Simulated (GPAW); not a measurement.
# XANES of AlAs at the As K edge

AlAs (space group F4̄3m, No. 216); a = 5.661 Å. The nearest neighbours of the As atom in question are four Al at 2.45 Å. GPAW gave the spectrum, with PBE and dipole transitions into the empty bands. One of the 8 atoms of the repeated cell carries a full core hole. The lines are broadened by a Gaussian of 2.14 eV full width that widens to 3.5 eV at 25 eV.

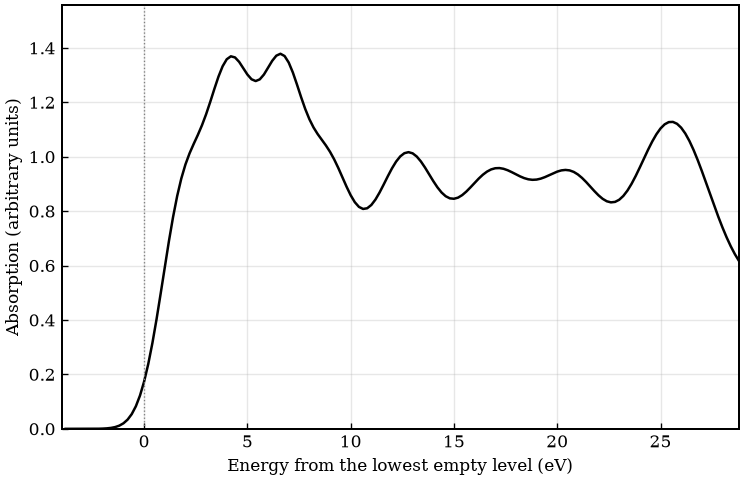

## Questions

1. At what energy does the curve first reach half of its greatest height?
2. Which states does this edge probe?

## Answers

1. At about 1.2 eV.
2. The dipole rule lets the 1s electron go into empty p states of the As atom alone.

The cell is small for a core hole: its images are 5.7 Å away.

Unless a measurement is named, the values are calculated.

Run times and hardware (GPAW, PBE, AlAs, cutoff 430 eV), all on 4 MPI ranks of Intel Xeon Platinum 8375C at 2.90GHz (Ice Lake), shared host:

| run | atoms | k-mesh | spectrum's k-mesh | empty bands | core hole | wall time |
| --- | --- | --- | --- | --- | --- | --- |
| SCF | 2 | 8×8×8 | – | – | – | 4.8 s |
| core-level spectrum | 8 | 3×3×3 | 4×4×4 | 111 | FCH | 24 s |
